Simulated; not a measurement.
# KAsF6 (R-3): H_i (bond centre, by F), q = 0, part 2 of 2

Wanted: the geometry of H_i (bond centre, by F) at charge 0 in KAsF6 (R-3), and the states that it brings. We take a cell of 64 host atoms with 1 H put in.

Plane-wave PAW DFT, PBEsol and LDA; relaxation and single points of a defect supercell.

So far: Set-up; Relaxation, PBEsol.

## 2. Relaxation, PBEsol (continued)

Level of this step: plane-wave PAW DFT, PBEsol; relaxation of all atoms of a defect supercell.

The steps of the relaxation (22 of 23):

| step | energy less that of the first step (eV) | largest force component (eV/Å) |
| --- | --- | --- |
| 1 | 0.0000 | 46.3873 |
| 2 | -10.9773 | 18.8673 |
| 3 | -15.4363 | 6.2773 |
| 4 | -17.0058 | 2.5889 |
| 5 | -17.5713 | 1.9017 |
| 6 | -17.8020 | 0.6843 |
| 7 | -17.8587 | 0.5033 |
| 8 | -17.8745 | 1.0279 |
| 9 | -17.8958 | 0.3181 |
| 10 | -17.9438 | 0.4749 |
| 11 | -17.9840 | 1.1250 |
| 13 | -18.1517 | 0.9217 |
| 14 | -18.2185 | 0.4169 |
| 15 | -18.2464 | 0.2073 |
| 16 | -18.2825 | 0.1467 |
| 17 | -18.2934 | 0.2254 |
| 18 | -18.2968 | 0.3079 |
| 19 | -18.3006 | 0.0838 |
| 20 | -18.2725 | 0.4176 |
| 21 | -18.3020 | 0.0228 |
| 22 | -18.3024 | 0.0353 |
| 23 | -18.3025 | 0.0170 |

Relaxation step 20 was tried and not accepted.

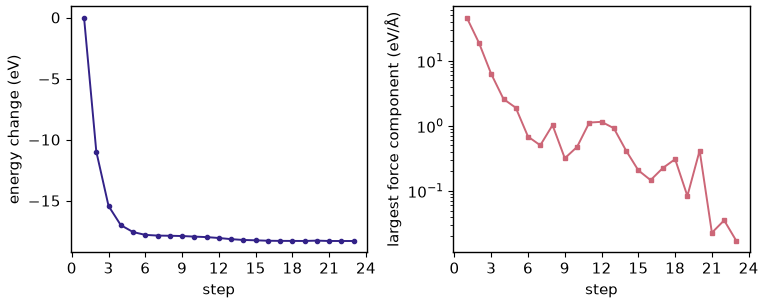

Energy and largest force along the relaxation.

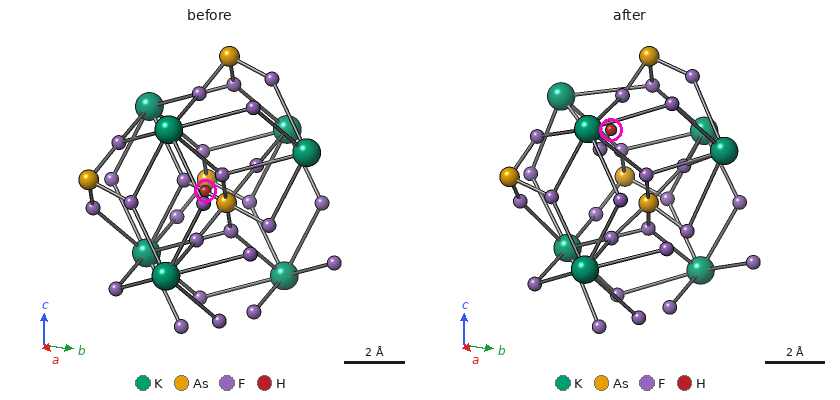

Before and after: the atoms that start within 5 Å of the centre. H65, which moves most, is ringed if it is among them.

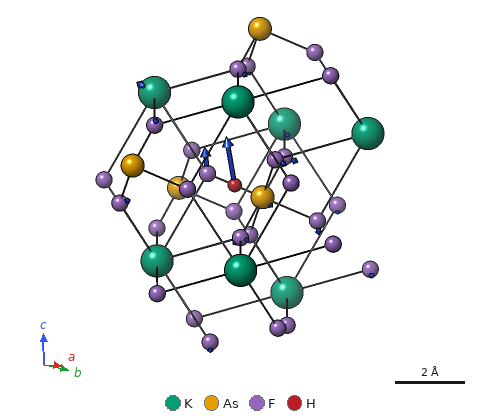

Displacements in the relaxation from the typed sites near the centre, scaled, the mean shift taken out; the longest in the cell stands for 2.02 Å.

The atoms that moved most (Å, from the sites as typed, ahead of the random displacement, the mean shift of all atoms taken out):

| atom | dx | dy | dz | length |
| --- | --- | --- | --- | --- |
| H65 | 0.531 | -1.801 | 0.756 | 2.024 |
| F14 | 0.104 | -0.827 | 0.386 | 0.919 |
| K9 | -0.124 | -0.384 | -0.223 | 0.461 |
| F32 | -0.085 | 0.287 | 0.222 | 0.373 |
| F52 | -0.026 | 0.329 | -0.152 | 0.364 |
| F43 | 0.027 | 0.251 | 0.160 | 0.299 |
| F7 | -0.147 | 0.032 | 0.211 | 0.259 |
| F45 | 0.001 | 0.237 | 0.095 | 0.255 |

The largest force component ends at 0.0170 eV/Å, within the tolerance of 0.02 eV/Å. The energy fell by 18.30 eV, counted from the randomly displaced start.

Neighbours of H65 at the end:

| atom | distance (Å) |
| --- | --- |
| F14 | 0.974 |
| F45 | 1.501 |
| F31 | 2.489 |
| F43 | 2.539 |
| F16 | 2.718 |
| As58 | 2.805 |
| F32 | 2.836 |
| K9 | 2.836 |
| As50 | 2.837 |

Among the bonds that opened: F14–As58 1.75 to 2.56 Å.

## 3. Levels and charges at this geometry

Defect states can disperse in a cell of this size, so the energy is taken again at a 2×2×2 shifted mesh, on the relaxed structure. This run also reports how far each state near the gap is spread, and the spin density at the nuclei.

The sampling is now a 2×2×2 shifted mesh.

File q0_M1.point/input.yaml:

```yaml
crystal:
  checkpoint: "../q0_M1.relax.run"
  host: checkpoint
basis:
  ecutwfc: 420
  xc_grid: 2
hamiltonian:
  xc: pbesol
kpoints:
  mp_grid: { grid: [2, 2, 2], shift: [0.5, 0.5, 0.5] }
magnetization:
  spin_polarized: true
  initial_magnetization: 1
  spin_locking: { lock_magnetization: hard }
scf:
  occupations: { method: fermi_dirac, width: 0.01 }
  max_iter: 100
output:
  forces: true
  eigenvalues: true
  charged_corrections:
    epsilon: [1.98, 1.98, 2.03]
    static_epsilon: [8.0, 8.0, 5.61]
    defect_position: [0.442025, 0.430776, 0.519555]
  eigenstates: { localisation: true }
  populations: true
  efg: {}
checkpoint:
  read: "../q0_M1.relax.run"
  write: "../q0_M1.point.run"
  compress: false
  write_wavefunctions: false
  write_every: 100000
```

Started as:

```
$ dft run input.yaml --threads 4 --pin off --max-ram 7536MiB --backend cpu --events-out ev --progress --plain --runs-dir out
```

Numbers of over 12 decimals in the logs are rounded to 6 here.

What it wrote:

```text
[...]
crystal.checkpoint: the structure is that of <dir>, a `relax` run, at its step 23: its result, under pbesol at a charge of 0 e; 65 atoms read, 0 with a starting moment; crystal.structure_sha256 for this input is
[...]
Crystal: 65 atoms, lattice volume = 929.417 Å³
Basis set: ecut = 420 eV, 18215 PW (Γ), exchange–correlation on 144×144×144 points (8 copies of the dense FFT grid, shifted against one another)
Bands: 330, of which v1, the nominal top of the filled ones, is band 265 counted from 1 (264 counted from 0)
Symmetry: 1 space group operations
[...]
k-points: 4 of 8 (time reversal used)
[...]
Stability of the state it starts from, as read at its close in the collinear treatment: not read negative (Ritz values of 1 − χ₀K, real part plus size of imaginary part, from 1.0 to 1.2, by its mixing steps under no symmetry); [...]
Starting moments: Σ|m| = 1 μB on 65 of 65 sites; this step starts from the density that it was given
[...]
iter 1 solved again at ethr=4.19e-8 eV; its pass at ethr=3.10e-3 eV (dr2=2.22e-4 eV) is discarded
[...]
SCF iter   4: F=-89091.482003 eV  HF=-89091.482003 eV  |F-HF|=2.60e-8  |Δ(HF+E_count)|=   6.79e-8  Δρ=1.02e-6 (↑8.28e-7 ↓1.02e-6)  dr2=4.83e-8  dr2_m=7.57e-10  M=1.000 μB ∫|m|=1.091 μB  ethr=1.89e-11  ⟨swp⟩=9.2  Hψ=10844  notcnv=0
SCF 1 converged in 4 iterations: F = -89091.482003 eV  dr2 = 4.83e-8
[...]
SCF converged after 4 iterations
Magnetization: 1.0000 μB (265.0000 up, 264.0000 down)
Absolute magnetization: 1.0618 μB (∫|ρ↑−ρ↓|, with the PAW one-centre terms)
[...]
Per-site moments (μB) at R_I (Å): [(5.2953996993169364e-5, 1.160582), (9.032086480944609e-6, 0.720555), (0.000213289, 0.722407), [... 62 left out ...]
Free energy (F): -89091.482003 eV
[...]
Internal energy: -89091.482003 eV  (E = F + TS)
E sigma→0 (E₀):  -89091.482003 eV
Fermi energy:    4.138226 (↑ 4.918551, ↓ 2.651871) eV
[...]
--- Forces (eV/Å), atoms counted from 1 ---
  atom   1  K      0.00139451    -0.00123783    -0.00012233
  atom   2  As    -0.00059560     0.00180820    -0.00425953
  [... 8 atoms left out ...]
  atom  11  F      0.00248797    -0.00183278     0.00084856
  [... 2 atoms left out ...]
  atom  14  F      0.00074423    -0.00112138     0.00389725
  [... 8 atoms left out ...]
  atom  23  F      0.00370034    -0.00028649     0.00110702
  [... 8 atoms left out ...]
  atom  32  F      0.00631641     0.00304338    -0.00516532
  [... 4 atoms left out ...]
  atom  37  F     -0.00452985    -0.00077177     0.00226603
  [... 5 atoms left out ...]
  atom  43  F     -0.00905581     0.00295670    -0.00728916
  [... 8 atoms left out ...]
  atom  52  F      0.00132427    -0.00349319    -0.00166955
  [... 5 atoms left out ...]
  atom  58  As     0.00313798    -0.00134855     0.01003890
  [... 6 atoms left out ...]
  atom  65  H      0.00169320     0.00382763     0.00299899
  max |Σ_I F_I| component: 4.65e-5 eV/Å
--- PAW observables at the nuclei: V_zz in 10²¹ V/m², potentials from the cell's mean, atoms counted from 1 ---
  atom   1  K  V_zz =    +0.724967   η = 0.5295   by run symmetry: allowed
            electrostatic potential = -2063.701618 V   contact ρ = 34664.325671 e/Å³   contact ρ_s (e/Å³): all electrons +0.014588, valence +0.014453
  [... 18 lines on atoms farther from the defect left out ...]
  atom  11  F  V_zz =   +19.337259   η = 0.0797   by run symmetry: allowed
[...]
atom  14  F  V_zz =   +19.402113   η = 0.2991   by run symmetry: allowed
[...]
atom  23  F  V_zz =   +15.463559   η = 0.1870   by run symmetry: allowed
[...]
atom  32  F  V_zz =   +15.503963   η = 0.1276   by run symmetry: allowed
[...]
atom  37  F  V_zz =   +15.357468   η = 0.1557   by run symmetry: allowed
[...]
atom  43  F  V_zz =   +15.406128   η = 0.1460   by run symmetry: allowed
[...]
atom  52  F  V_zz =   +18.409456   η = 0.0536   by run symmetry: allowed
[...]
atom  58  As V_zz =    -3.360022   η = 0.2937   by run symmetry: allowed
[...]
atom  65  H  V_zz =    +3.012567   η = 0.0415   by run symmetry: allowed
[...]
--- Band table (eV; the first three rows and the last of 8) ---
[...]
[... further k-points left out ...]
--- Löwdin populations: 65 sites ---
  site symbol       q [e]    m [muB]
     0      K      8.1765     0.0045
     1     As     12.7720     0.0000
  [... 8 atoms left out ...]
    10      F      7.4519     0.0002
  [... 2 atoms left out ...]
    13      F      7.4346     0.0290
  [... 8 atoms left out ...]
    22      F      7.4783     0.1287
  [... 8 atoms left out ...]
    31      F      7.4858     0.1167
  [... 4 atoms left out ...]
    36      F      7.4829     0.1267
  [... 5 atoms left out ...]
    42      F      7.4823     0.1210
  [... 8 atoms left out ...]
    51      F      7.4424     0.0183
  [... 5 atoms left out ...]
    57     As     13.2259     0.4216
  [... 6 atoms left out ...]
    64      H      0.5494     0.0006
  spilling = 0.004891 (of n_electrons = 529.000000)
```

It took 5.3 min on 4 threads of Arm Neoverse N1, shared host; peak memory 5.7 GiB.

Reading the cycles: dr2 is the Hartree energy of the density residual (eV), the measure of convergence; HF is the Harris–Foulkes estimate of the energy, which meets the free energy F at convergence.

Under PBEsol at a 2×2×2 shifted mesh the largest force component on this structure is 0.02 eV/Å.

States next to the filling edge at the first k-point, on the run's own zero (eigenstates.tsv). The participation number counts the atoms that a state is spread over, of 65; bands count from 0.

| spin | band | energy (eV) | occupation | participation | largest share on | share |
| --- | --- | --- | --- | --- | --- | --- |
| down | 258 | 0.382 | 1.00 | 23.0 | F22 | 0.08 |
| down | 259 | 0.388 | 1.00 | 18.8 | F52 | 0.11 |
| down | 260 | 0.411 | 1.00 | 14.3 | F55 | 0.12 |
| down | 261 | 0.447 | 1.00 | 16.8 | F32 | 0.14 |
| down | 262 | 0.499 | 1.00 | 17.0 | F32 | 0.12 |
| down | 263 | 0.783 | 1.00 | 4.6 | F43 | 0.26 |
| down | 264 | 4.523 | 0.00 | 5.4 | As58 | 0.33 |
| down | 265 | 6.152 | 0.00 | 11.8 | As50 | 0.21 |
| down | 266 | 6.355 | 0.00 | 28.8 | As10 | 0.09 |
| down | 267 | 6.535 | 0.00 | 16.1 | As18 | 0.17 |
| down | 268 | 6.573 | 0.00 | 24.6 | As2 | 0.09 |
| up | 259 | 0.367 | 1.00 | 20.8 | F59 | 0.09 |
| up | 260 | 0.387 | 1.00 | 22.6 | F16 | 0.08 |
| up | 261 | 0.418 | 1.00 | 12.6 | F20 | 0.13 |
| up | 262 | 0.474 | 1.00 | 17.1 | F16 | 0.11 |
| up | 263 | 0.662 | 1.00 | 5.0 | F32 | 0.25 |
| up | 264 | 3.758 | 1.00 | 5.3 | As58 | 0.33 |
| up | 265 | 6.148 | 0.00 | 11.8 | As50 | 0.21 |
| up | 266 | 6.354 | 0.00 | 28.8 | As10 | 0.09 |
| up | 267 | 6.534 | 0.00 | 16.1 | As18 | 0.17 |
| up | 268 | 6.572 | 0.00 | 24.6 | As2 | 0.09 |
| up | 269 | 6.635 | 0.00 | 27.8 | As2 | 0.09 |

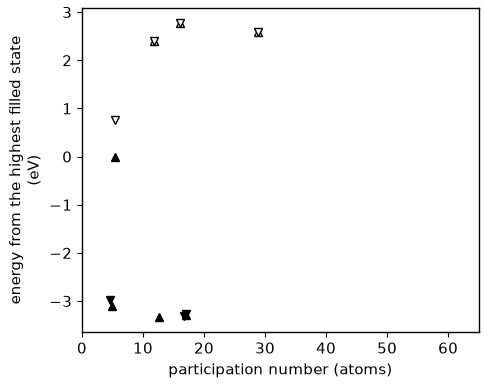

States next to the filling edge at the first k-point: energy against spread. Filled marks are occupied, open marks empty; triangles up and down are the spins.

Under PBEsol at the first k-point of a 2×2×2 shifted mesh, the highest filled state is spin up, spread over 5 of 65 atoms, and the lowest empty one, 0.77 eV above it, is spin down, spread over 5 of 65 atoms.

Löwdin populations of the atoms near the centre, and their excess over far atoms of the same element, which can also hold differences between inequivalent host sites (the log counts sites from 0):

| atom | distance from the centre (Å) | electrons | excess |
| --- | --- | --- | --- |
| As58 | 1.09 | 13.226 | 0.453 |
| F14 | 1.54 | 7.435 | -0.019 |
| H65 | 2.03 | 0.549 | - |
| F37 | 2.06 | 7.483 | 0.029 |
| F23 | 2.06 | 7.478 | 0.025 |
| F43 | 2.17 | 7.482 | 0.029 |
| F32 | 2.19 | 7.486 | 0.032 |
| F52 | 2.83 | 7.442 | -0.011 |

The largest moments in the atoms' spheres: As58 0.14, F23 0.13, F37 0.13, F43 0.12, F32 0.12, F52 0.02 μB.

Isotropic hyperfine couplings from the contact spin densities (Fermi contact term with core polarisation, no dipolar part), the largest:

| atom | isotope | distance from the centre (Å) | contact spin density (e/Å³) | A (MHz) |
| --- | --- | --- | --- | --- |
| As58 | 75As | 1.09 | 52.9 | 6019.3 |
| F23 | 19F | 2.06 | 0.735 | 458.5 |
| F37 | 19F | 2.06 | 0.721 | 449.5 |
| F32 | 19F | 2.19 | 0.622 | 387.8 |
| F43 | 19F | 2.17 | 0.615 | 383.7 |
| F14 | 19F | 1.54 | 0.438 | 273.2 |
| F52 | 19F | 2.83 | 0.166 | 103.5 |
| F61 | 19F | 5.16 | 0.0118 | 7.4 |
| F45 | 19F | 3.35 | 0.00941 | 5.9 |
| As50 | 75As | 4.57 | 0.0469 | 5.3 |

## 4. Single point, LDA

LDA on the same structure is run to see how far the result rests on the functional, though not on the errors that semilocal functionals share; the sampling changes too, to one point at (¼, ¼, ¼), so differences hold both changes.

The sampling is now one point at (¼, ¼, ¼).

File q0_M1.lda/input.yaml:

```yaml
crystal:
  checkpoint: "../q0_M1.relax.run"
  host: checkpoint
basis:
  ecutwfc: 420
  xc_grid: 2
hamiltonian:
  xc: lda
kpoints:
  mp_grid: { grid: [1, 1, 1], shift: [0.25, 0.25, 0.25] }
magnetization:
  spin_polarized: true
  initial_magnetization: 1
  spin_locking: { lock_magnetization: hard }
scf:
  occupations: { method: fermi_dirac, width: 0.01 }
  max_iter: 100
output:
  forces: true
  eigenvalues: true
  charged_corrections:
    epsilon: [1.98, 1.98, 2.03]
    static_epsilon: [8.0, 8.0, 5.61]
    defect_position: [0.442025, 0.430776, 0.519555]
checkpoint:
  write: "../q0_M1.lda.run"
  compress: false
  write_wavefunctions: false
  write_every: 100000
```

What it wrote:

```text
[...]
Crystal: 65 atoms, lattice volume = 929.417 Å³
Basis set: ecut = 420 eV, 18215 PW (Γ), exchange–correlation on 144×144×144 points (8 copies of the dense FFT grid, shifted against one another)
Bands: 330, of which v1, the nominal top of the filled ones, is band 265 counted from 1 (264 counted from 0)
Symmetry: 1 space group operations
[...]
k-points: 1
[...]
Starting moments: Σ|m| = 1 μB on 65 of 65 sites
[...]
SCF iter   1: F=—  HF=-88328.564216 eV  |F-HF|=—  |Δ(HF+E_count)|=         —  Δρ=4.96e-2 (↑4.81e-2 ↓4.96e-2)  dr2=6.77e1  dr2_m=2.95e-1  M=1.000 μB ∫|m|=1.104 μB  β_m=0.30  ethr=3.10e-3  ⟨swp⟩=6.0  Hψ=2771  notcnv=0  defer=88
[...]
E sigma→0 (E₀):  -88295.919600 eV
Fermi energy:    3.737522 (↑ 4.560289, ↓ 2.253869) eV
[...]
--- Forces (eV/Å), atoms counted from 1 ---
  atom   1  K      0.00022917     0.02222787    -0.00674109
  atom   2  As     0.00020163    -0.00089284    -0.00510833
  [... 8 atoms left out ...]
  atom  11  F     -0.23968179     0.07644928    -0.16566348
  [... 2 atoms left out ...]
  atom  14  F     -0.05630440     0.04137811    -0.06878954
  [... 8 atoms left out ...]
  atom  23  F      0.13874861    -0.02456121     0.09827170
  [... 8 atoms left out ...]
  atom  32  F      0.11406805     0.08611471    -0.10033321
  [... 4 atoms left out ...]
  atom  37  F     -0.11480502    -0.07630146     0.10442354
  [... 5 atoms left out ...]
  atom  43  F     -0.16154697     0.03764957    -0.09637800
  [... 8 atoms left out ...]
  atom  52  F      0.03816871    -0.18467359    -0.11099326
  [... 5 atoms left out ...]
  atom  58  As    -0.02013503     0.15979160     0.10523460
  [... 6 atoms left out ...]
  atom  65  H      0.07281724    -0.06224337     0.18762767
  max |Σ_I F_I| component: 2.02e-5 eV/Å
--- Band table (eV) ---
[...]
[key lines of the parts left out:]
SCF converged after 13 iterations
Magnetization: 1.0000 μB (265.0000 up, 264.0000 down)
Free energy (F): -88295.919600 eV
```

Elapsed: 99 s, on 4 threads; peak memory 3 GiB.

Under LDA at one point at (¼, ¼, ¼) the largest force component on this structure is 0.27 eV/Å, so it isn't at rest in these settings. Filled and empty levels lie 0.59 eV apart, against 0.77 eV under PBEsol at the same k-points.

The largest moments in the atoms' spheres: As58 0.14, F23 0.13, F37 0.13, F43 0.12, F32 0.12, F52 0.03 μB.

## 5. Results

```
charge                                                                 : 0
total moment                                                           : 1.00 μB, locked in the input
energy gained in the first finished relaxation of this state as set up : 18.30 eV, from the start as set up
largest displacement from the places given at the start (PBEsol)       : 2.02 Å
neighbours of H65 (PBEsol)                                             : F 0.97, F 1.50, F 2.49, F 2.54, F 2.72, As 2.80, F 2.84, K 2.84, As 2.84 Å
highest filled state at the first k-point                              : spin up, spread over 5 of 65 atoms
lowest empty state at the first k-point                                : 0.77 eV above it, spin down, spread over 5 of 65 atoms
largest moment in an atom's sphere                                     : 0.14 μB on As58; 2 others come within a tenth of that
largest contact hyperfine coupling                                     : 6019 MHz (75As, As58)
largest moment in an atom's sphere                                     : 0.14 μB on As58; 2 others come within a tenth of that
```

What this shows: At charge 0 the cell relaxes by 18.30 eV from its start (a figure that depends in part on that start) in its first finished relaxation; after the last one (PBEsol) atoms stand up to 2.02 Å from the places given at the start; at the first k-point the highest filled state is spread over 5 of 65 atoms and the lowest empty one lies 0.77 eV above it. The energy fell by 18.303 eV from the randomly displaced start; against the sites as typed, H65 ends farthest off, by 2.02 Å, once the mean shift is taken out. H65 ends 2.03 Å from where it was put, so the defect's name tells the start alone. Keep in mind: PBEsol makes the gap too small and tends to spread out bound carriers.

[Logs are printed without paths, hosts, clocks, repeated set-up lines and the standing remarks that a program may print on its own settings, such as how far it seeks lower states.]

[Hosts, paths, dates, database ids (printed as entryN), source tags and the programs' standing remarks are cut or masked in the printed files.]

[A defect's name tells the site on which it was built; relaxed atoms can leave that site.]

[For some hosts the program warned that the k-mesh of the response run may be too coarse for force constants and the static dielectric constant; such warnings are not shown here.]
